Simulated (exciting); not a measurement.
**Energy of NbCd$_{3}$ along an even scaling of the cell**

System: NbCd$_{3}$ (Pm-3m, 4 atoms in the cell).
Method: Kohn-Sham DFT of a periodic cell, PBE, all-electron LAPW+lo, shipped species files, no spin polarisation (exciting sodium).

The 7 runs differ only in the geometry, by an even scaling of the cell at fixed fractional positions. The structure derives from an entry of the Crystallography Open Database.

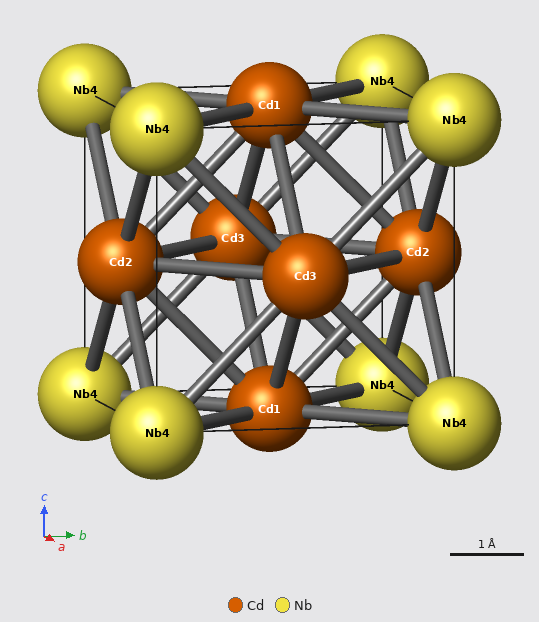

Figure 1. The structure of run 4 (ball-and-stick view of the cell of the calculation, seen slightly off an axis; atoms are numbered from 1 in the order of the input). An atom can appear more than once, as a periodic image.

**Input of run 4**
```
<input>
  <title>NbCd3</title>
  <structure speciespath="./" tshift="false">
    <crystal scale="1">
      <basevect>7.965195615298 0.000000000000 0.000000000000</basevect>
      <basevect>0.000000000000 7.965195615298 0.000000000000</basevect>
      <basevect>0.000000000000 0.000000000000 7.965195615298</basevect>
    </crystal>
    <species speciesfile="Cd.xml" rmt="2.3">
      <atom coord="0.500000000000 0.500000000000 0.000000000000"/>
      <atom coord="0.500000000000 0.000000000000 0.500000000000"/>
      <atom coord="0.000000000000 0.500000000000 0.500000000000"/>
    </species>
    <species speciesfile="Nb.xml" rmt="2.3">
      <atom coord="0.000000000000 0.000000000000 0.000000000000"/>
    </species>
  </structure>
  <groundstate do="fromscratch" ngridk="6 6 6" rgkmax="9" gmaxvr="14" lmaxapw="10" lmaxmat="10" lmaxvr="8" xctype="GGA_PBE" stype="Fermi Dirac" swidth="0.00183747" nempty="18" ValenceRelativity="iora*" epsengy="1e-05" epspot="1e-05" maxscl="60" tforce="true" outputlevel="normal"/>
</input>
```

Command:
```bash
OMP_NUM_THREADS=1 exciting_smp
```

Run 6 has the same physical settings and fractional positions; its lattice vectors (Å) are:
```
   4.270467    0.000000    0.000000
   0.000000    4.270467    0.000000
   0.000000    0.000000    4.270467
```

**Results, with one run withheld**

| run | volume per atom (Å³) | free energy per atom, from the lowest run given (meV) |
| --- | --- | --- |
| 1 | 17.598 | 107.46 |
| 2 | 17.972 | 73.05 |
| 3 | 18.347 | 46.28 |
| 4 | 18.721 | 26.12 |
| 5 | 19.096 | 12.29 |
| 6 | 19.470 | ? |
| 7 | 19.844 | 0.00 |

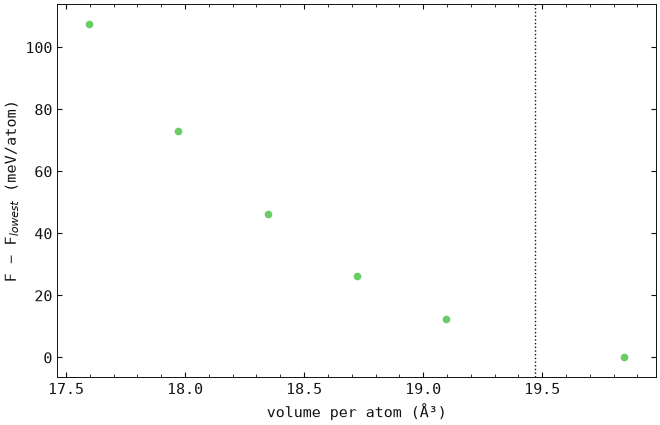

Figure 2. Free energy per atom of the runs given; the dotted line marks run 6.

What should run 6 give?

A cubic polynomial in V^(−2/3) (the Birch–Murnaghan form), fitted to the 6 runs given, misses them by at most 0.10 meV per atom. With x = V^(−2/3) − 0.14259 Å⁻², it reads F = 33.401 + 10090 x + 7.7412e+05 x² + 2.6499e+06 x³ (meV per atom). At run 6 it gives 3.71 meV per atom, and the run itself gives 3.29. The fit has no minimum inside this range.

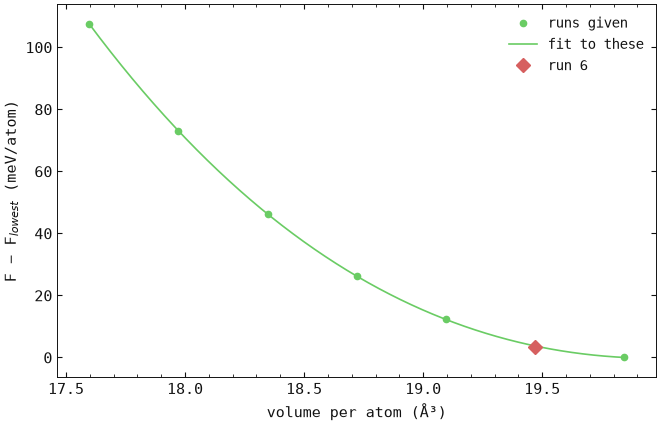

Figure 3. The fit and the withheld run.

**Some lines of the output (run 6)**
```
[...]
 DOS at Fermi energy (states/Ha/cell)       :        74.23583605
 Absolute change in total energy   (target) :  0.397448E-05  ( 0.100000E-04)
 Total energy                               :    -20608.52057696
 Fermi energy                               :         0.32188155
 DOS at Fermi energy (states/Ha/cell)       :        74.23579221
 Absolute change in total energy   (target) :  0.100621E-04  ( 0.100000E-04)
 Total energy                               :    -20608.52057911
 DOS at Fermi energy (states/Ha/cell)       :        74.23582605
 Absolute change in total energy   (target) :  0.214757E-05  ( 0.100000E-04)
 Total energy                               :    -20608.52057980
 DOS at Fermi energy (states/Ha/cell)       :        74.23582015
 Absolute change in total energy   (target) :  0.692875E-06  ( 0.100000E-04)
 Total energy                               :    -20608.52058000
 DOS at Fermi energy (states/Ha/cell)       :        74.23582006
```

Wall time of the runs with 4 atoms in the input: PBE equation of state (6 runs), 3.1 to 4.2 min each; PBE single point, 3.6 min. They ran on one thread of Arm Neoverse V2. Each time covers all that its run computed. The hosts were shared with other jobs, which can slow a run.
